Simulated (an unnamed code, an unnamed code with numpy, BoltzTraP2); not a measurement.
## AgCl (Chlorargyrite): electron mobility, acoustic against temperature, fitted and tested on a withheld row

The database entry behind the starting cell differs from later determinations by our own check (an axis about 1.4 % short against later determinations), so it need not match the best structure at ambient conditions.

System: AgCl (Chlorargyrite), 1 Ag and 1 Cl in the cell, space group Fm-3m. Cell as run: a = 3.868, b = 3.868, c = 3.868 Å, angles 60.0, 60.0, 60.0°, 2 atoms. From the study “AgCl (Chlorargyrite): polar coupling, polarons and model mobilities”.

Method: DFT LDA, scalar-relativistic, plane waves, PAW (unnamed code). Settings shared by all rows: cutoff 420 eV. The relaxation-time mobilities include in-scattering, computed again from the inputs after a first pass without it. The continuum model cannot tell whether a carrier traps itself on a few atoms, as holes do in many halides and oxides. Two models stand side by side: the polaron model dresses the carrier and counts polar modes alone, while the relaxation-time model keeps the bare mass and adds acoustic and impurity scattering, so their mobilities need not agree. Hellwarth's formula also reads low where kT is well under the phonon energy, by about 3kT/2ħω. These are closed-form models on parabolic, isotropic bands, good for trends.

Models at n = N_ionised = 1e16 cm^-3; no intervalley or optical deformation scattering.

Results; the value marked ? is withheld:

```
temperature (K)  electron mobility, acoustic (cm²/Vs)
            100                                 50500
            150                                 27500
            200                                 17900
            300                                  9740
            400                                  6330
            500                                     ?
            700                                  2730
```

**Question.** Choose a law, fit it, and give the withheld electron mobility, acoustic (temperature = 500 K).

**Law.** Phonon-limited mobilities often follow a power of the temperature over a limited range, a straight line of ln μ against ln T. Only rows from 200 K up are used. In symbols, ln μ = c0 + c1 ln T, with electron mobility, acoustic in cm²/Vs.

**Fit.** Least squares on 4 rows: the means are 5.88617 for ln T and 8.91045 for ln μ; the sums about the means are Sxx = 0.832076 and Sxy = -1.24888. So c1 = Sxy/Sxx = -1.5009 and c0 = 8.91045 − c1 × 5.88617 = 17.745.

```
temperature (K)    ln T    ln μ  computed      fit  computed − fit
            200  5.2983  9.7926     17900  17904.0            -4.0
            300  5.7038  9.1840      9740   9741.7            -1.7
            400  5.9915  8.7531      6330   6325.6             4.4
            700  6.5511  7.9121      2730   2731.1            -1.1
```

The exponent is c1 = -1.5, so μ goes as T^-1.5 over this range. This recovers the T^(−3/2) law that the deformation-potential formula has built in.

**Prediction.** At temperature = 500 K, ln T = 6.2146, the fit gives ln μ = 8.4175, so the law predicts 4525.6 cm²/Vs. The computed value is 4530 cm²/Vs, 4.4 above the prediction (0.1 % of it). The row lies between fitted rows, so this is an interpolation.

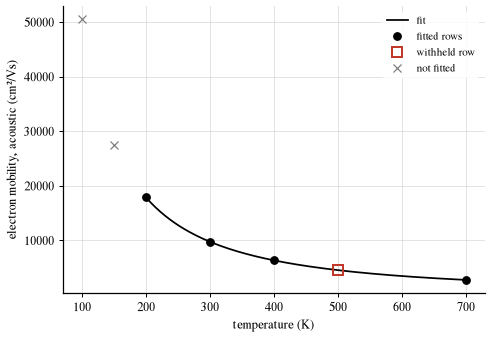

The rows, the fitted law and the withheld row.

Wall times in the study that this comes from, which may hold more runs than are used here (LDA, AgCl, 2 atoms), all on 4 threads of Arm Neoverse V1, shared host:

| program | run | k-mesh | cutoff | dense mesh | runs | wall time |
| --- | --- | --- | --- | --- | --- | --- |
| unnamed code | SCF | 6×6×6 | 420 eV | – | 1 | 0.5 s |
| unnamed code | SCF | 8×8×8 | 420 eV | – | 1 | 0.96 s |
| unnamed code | SCF, dense-mesh levels and bands, from a saved state | 8×8×8 | 420 eV | 20×20×20 | 1 | 2.7 s |
| unnamed code | SCF and states at listed k-points, from a saved state | 8×8×8 | 420 eV | – | 1 | 1.5 s |
| BoltzTraP2 | BoltzTraP2 interpolation and integration | – | – | 20×20×20 | 1 | 5.9 s |
| unnamed code | SCF and states at listed k-points | 8×8×8 | 420 eV | – | 6 | 1 to 1.6 s each |
| unnamed code | DFPT phonons | 8×8×8 | 420 eV | – | 1 | 16 s |

[Launcher and loader lines and one remark on files are left out of these logs.]

[Logs are printed without paths, hosts, clocks, repeated set-up lines and the standing remarks that a program may print on its own settings, such as how far it seeks lower states.]

[Hosts, paths, dates, database ids (printed as entryN), source tags and the programs' standing remarks are cut or masked in the printed files.]
